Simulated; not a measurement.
# O_C in SiC (P6_3mc), charge 0, part 2 of 2

One charge state (0) of a substitutional impurity in SiC (P6_3mc), run in a cell of 108 host atoms with 1 C taken out and 1 O put in.

Plane-wave PAW DFT, r2SCAN; relaxation and single points of a defect supercell.

So far: The structure; Relaxation, r2SCAN.

### Step 3. Levels and charges at this geometry

Level of this step: plane-wave PAW DFT, r2SCAN; single point of a neutral defect supercell on the structure relaxed with r2SCAN; PAW set soft_1.

The relaxed structure is kept and the sampling changed to a 2×2×2 shifted mesh. This run also reports how far each state near the gap is spread.

The sampling is now a 2×2×2 shifted mesh.

The input, q0.point/input.yaml:

```yaml
crystal:
  checkpoint: "../q0.relax.run"
  host: checkpoint
basis:
  ecutwfc: 500
  xc_grid: 2
hamiltonian:
  xc: r2scan
  pseudopotentials: { kind: paw, paw: { folder: soft_1 } }
kpoints:
  mp_grid: { grid: [2, 2, 2], shift: [0.5, 0.5, 0.5] }
scf:
  occupations: { method: fermi_dirac, width: 0.01 }
  max_iter: 80
output:
  forces: true
  eigenvalues: true
  charged_corrections:
    epsilon: [7.09, 7.09, 7.35]
    static_epsilon: [10.43, 10.43, 10.95]
    defect_position: [0.555556, 0.444444, 0.541528]
  eigenstates: { localisation: true }
  populations: true
  band_densities: [{ bands: [v1, v1] }, { bands: [c1, c1] }]
  write_density: true
  write_potential: true
  volumetric_format: npy
checkpoint:
  read: "../q0.relax.run"
  write: "../q0.point.run"
  compress: false
  write_wavefunctions: false
  write_every: 100000
```

On the command line:

```
dft run input.yaml --threads 4 --pin off --max-ram 15073MiB --backend cpu --events-out ev --progress --plain --runs-dir out
```

Numbers of over 12 decimals in the logs are rounded to 6 here.

The log of the run:

```text
[...]
crystal.checkpoint: the structure is that of <dir>, a `relax` run, at its step 12: its result, under r2scan at a charge of 0 e; 108 atoms read, 0 with a starting moment; crystal.structure_sha256 for this input is
[...]
Crystal: 108 atoms, lattice volume = 1116.095 Å³
Basis set: ecut = 500 eV, 28399 PW (Γ), exchange–correlation on 144×144×240 points (8 copies of the dense FFT grid, shifted against one another)
Bands: 325, of which v1, the nominal top of the filled ones, is band 217 counted from 1 (216 counted from 0)
Symmetry: 1 space group operations
[...]
k-points: 4 of 8 (time reversal used)
[...]
Stability of the state it starts from, as read at its close in the unpolarized treatment: not read negative (Ritz values of 1 − χ₀K, real part plus size of imaginary part, from 1.0 to 1.9, by its mixing steps under no symmetry)
[...]
SCF iter   7: F=-48445.920784 eV  HF=-48445.920784 eV  |F-HF|=1.93e-8  |Δ(HF+E_count)|=   4.18e-7  Δρ=2.94e-6  dr2=9.75e-8  dr2_τ=4.75e-9  ethr=2.30e-11  ⟨swp⟩=13.0  Hψ=9992  notcnv=0
SCF 1 converged in 7 iterations: F = -48445.920784 eV  dr2 = 9.75e-8
[...]
SCF converged after 7 iterations
Free energy (F): -48445.920784 eV
[...]
Internal energy: -48445.920784 eV  (E = F + TS)
E sigma→0 (E₀):  -48445.920784 eV
Fermi energy:    11.853923 eV
[...]
--- Forces (eV/Å), atoms counted from 1 ---
  atom   1  Si     0.02016188    -0.01475708     0.03106103
  atom   2  Si    -0.05399291     0.03807039     0.07617355
  [... 8 atoms left out ...]
  atom  11  C     -0.00414190     0.09718611    -0.03756254
  [... 33 atoms left out ...]
  atom  45  C      0.03629110     0.02875843    -0.02415349
  [... 5 atoms left out ...]
  atom  51  Si    -0.19584300     0.14912398     0.01272885
  [... 1 atom left out ...]
  atom  53  Si     0.11204828    -0.24625997     0.09781605
  [... 5 atoms left out ...]
  atom  59  O      0.08429784    -0.03005942     0.18334346
  [... 29 atoms left out ...]
  atom  89  Si    -0.06801009     0.01396585    -0.23259032
  [... 3 atoms left out ...]
  atom  93  C     -0.05726250    -0.09898089    -0.03439541
  [... 7 atoms left out ...]
  atom 101  Si     0.25231717     0.03623166     0.11602117
  [... 2 atoms left out ...]
  atom 104  C      0.04400906    -0.02357128    -0.09058812
  [... 2 atoms left out ...]
  atom 107  C     -0.08438652    -0.05433522    -0.06460414
  [... 1 atom left out ...]
  max |Σ_I F_I| component: 5.93e-2 eV/Å
--- Band table (eV) ---
[...]
[... further k-points left out ...]
--- Löwdin populations: 108 sites ---
  site symbol       q [e]
     0     Si      2.9340
     1     Si      2.9338
  [... 8 atoms left out ...]
    10      C      4.9666
  [... 33 atoms left out ...]
    44      C      4.9627
  [... 5 atoms left out ...]
    50     Si      2.9049
  [... 1 atom left out ...]
    52     Si      2.8808
  [... 5 atoms left out ...]
    58      O      6.7249
  [... 29 atoms left out ...]
    88     Si      3.2178
  [... 3 atoms left out ...]
    92      C      4.9624
  [... 7 atoms left out ...]
   100     Si      2.8821
  [... 2 atoms left out ...]
   103      C      4.9764
  [... 2 atoms left out ...]
   106      C      4.9664
  [... 1 atom left out ...]
  spilling = 0.010468 (of n_electrons = 434.000000)
--- Band densities, each state counted as filled ---
  window                                       electrons  max residual (eV)  cut levels
  bands: [v1, v1]                               2.000000            9.1e-10           0
  bands: [c1, c1]                               2.000000             1.9e-4           0
```

Wall time 80 s (4 threads of Intel Xeon Platinum 8488C (Sapphire Rapids), shared host); peak memory 8.2 GiB.

In the SCF lines HF is the Harris–Foulkes energy and dr2 the Hartree energy of the density residual, in eV; the loop may stop once dr2 is under the threshold and the program's other checks hold. Hψ counts applications of the Hamiltonian.

Under r2SCAN at a 2×2×2 shifted mesh the largest force component on this structure is 0.25 eV/Å, so it isn't at rest in these settings.

States next to the filling edge at the first k-point, on the run's own zero (eigenstates.tsv). The participation number counts the atoms that a state is spread over, of 108; bands count from 0.

| spin | band | energy (eV) | occupation | participation | largest share on | share |
| --- | --- | --- | --- | --- | --- | --- |
| both | 211 | 8.720 | 2.00 | 71.1 | C68 | 0.03 |
| both | 212 | 8.842 | 2.00 | 75.6 | C55 | 0.03 |
| both | 213 | 8.887 | 2.00 | 72.2 | C24 | 0.03 |
| both | 214 | 8.968 | 2.00 | 72.4 | C79 | 0.03 |
| both | 215 | 9.090 | 2.00 | 77.3 | C7 | 0.02 |
| both | 216 | 11.619 | 2.00 | 20.0 | Si89 | 0.18 |
| both | 217 | 12.228 | 0.00 | 100.7 | Si89 | 0.02 |
| both | 218 | 12.389 | 0.00 | 70.6 | Si64 | 0.03 |
| both | 219 | 12.533 | 0.00 | 97.4 | Si15 | 0.02 |
| both | 220 | 12.679 | 0.00 | 92.8 | Si89 | 0.03 |
| both | 221 | 12.954 | 0.00 | 42.2 | Si89 | 0.11 |

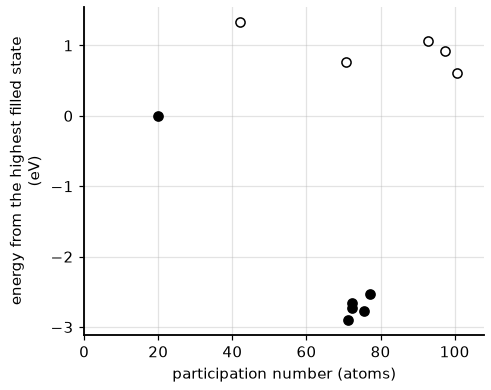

States next to the filling edge at the first k-point: energy against spread. Filled marks are occupied, open marks empty.

Under r2SCAN at the first k-point of a 2×2×2 shifted mesh, the highest filled state is spread over 20 of 108 atoms, and the lowest empty one, 0.61 eV above it, is spread over 101 of 108 atoms.

Löwdin populations of the atoms near the centre, and their excess over far atoms of the same element, which can also hold differences between inequivalent host sites (the log counts sites from 0):

| atom | distance from the centre (Å) | electrons | excess |
| --- | --- | --- | --- |
| O59 | 0.33 | 6.725 | - |
| Si101 | 1.95 | 2.882 | -0.062 |
| Si53 | 1.96 | 2.881 | -0.063 |
| Si51 | 1.97 | 2.905 | -0.039 |
| Si89 | 2.16 | 3.218 | 0.274 |
| C93 | 3.06 | 4.962 | -0.014 |
| C107 | 3.06 | 4.966 | -0.010 |
| C45 | 3.06 | 4.963 | -0.014 |

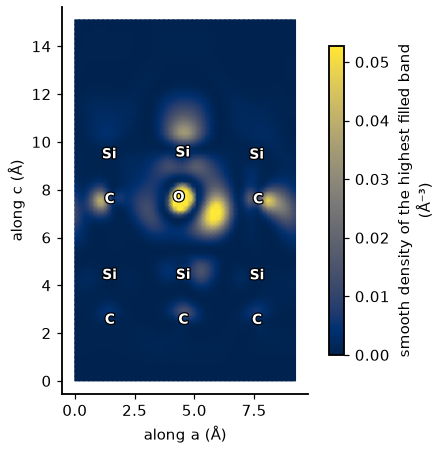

Smooth density of the highest filled band in the ac plane at fractional y = 0.444, through the centre, with atoms of Si and C and O within 0.45 Å of it.

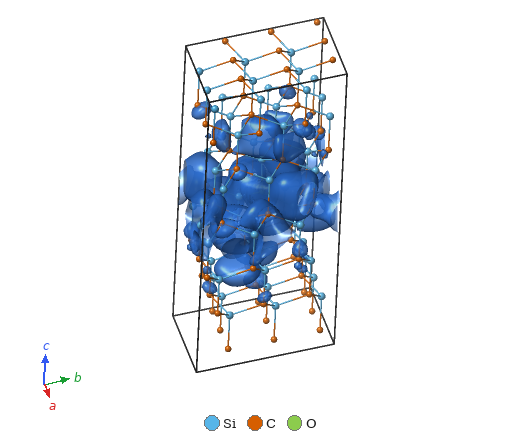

Surface of smooth density of the highest filled band = 0.0032 Å⁻³, which holds about 70 % of the integral of its size. Bonds to atoms that aren't drawn are left out.

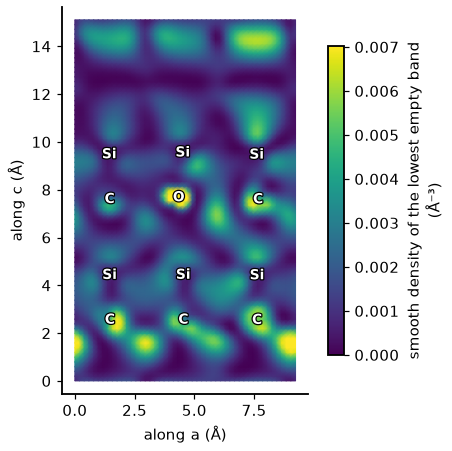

Smooth density of the lowest empty band in the ac plane at fractional y = 0.444, through the centre, with atoms of Si and C and O within 0.45 Å of it.

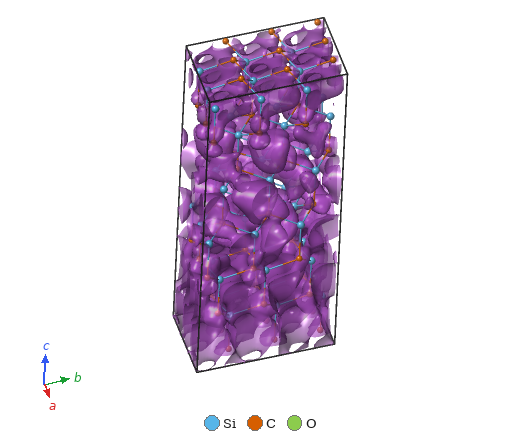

Surface of smooth density of the lowest empty band = 0.0018 Å⁻³, which holds about 70 % of the integral of its size. Bonds to atoms that aren't drawn are left out.

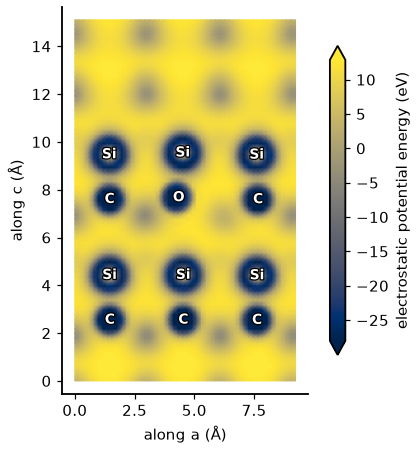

Electrostatic potential energy in the ac plane at fractional y = 0.444, through the centre, with atoms of Si and C and O within 0.45 Å of it. With pseudopotentials it is smooth inside the atoms' cores, unlike the true potential.

### Step 4. What came out

- charge: 0
- total moment: none, the run has no spin polarisation
- energy gained in the first finished relaxation of this state as set up: 4.07 eV, from the randomly displaced start
- largest displacement from the ideal sites: 0.32 Å
- neighbours of O59: Si 1.85, Si 1.86, Si 1.90, Si 2.48, C 2.82, C 2.82, C 2.85 Å
- move of O59 off its site: 0.32 Å
- highest filled state at the first k-point: spread over 20 of 108 atoms
- lowest empty state at the first k-point: 0.61 eV above it, spread over 101 of 108 atoms

At charge 0 the cell relaxes by 4.07 eV from its start (a figure that depends in part on that start) in its first finished relaxation; after the last one (r2SCAN) atoms stand up to 0.32 Å from the ideal sites; at the first k-point the highest filled state is spread over 20 of 108 atoms and the lowest empty one lies 0.61 eV above it. place-levels (r2SCAN) holds charge 0 at 0 μB (lowest) and 2 μB (0.41 eV over the lowest), and puts (+1/0) at 2.06 eV and (0/−1) at 2.41 eV (with band filling) above the valence top, with a gap of 2.37 eV. The energy fell by 4.066 eV from the randomly displaced start; against the sites as typed, O59 ends farthest off, by 0.32 Å, once the mean shift is taken out. Limits: r2SCAN makes the gap too small and tends to spread out bound carriers; force components of up to 0.25 eV/Å remain in a run at the final settings.

[Logs are printed without paths, hosts, clocks, repeated set-up lines and the standing remarks that a program may print on its own settings, such as how far it seeks lower states.]

[Hosts, paths, dates, database ids (printed as entryN), source tags and the programs' standing remarks are cut or masked in the printed files.]

[A defect's name tells the site on which it was built; relaxed atoms can leave that site.]

[For some hosts the program warned that the k-mesh of the response run may be too coarse for force constants and the static dielectric constant; such warnings are not shown here.]
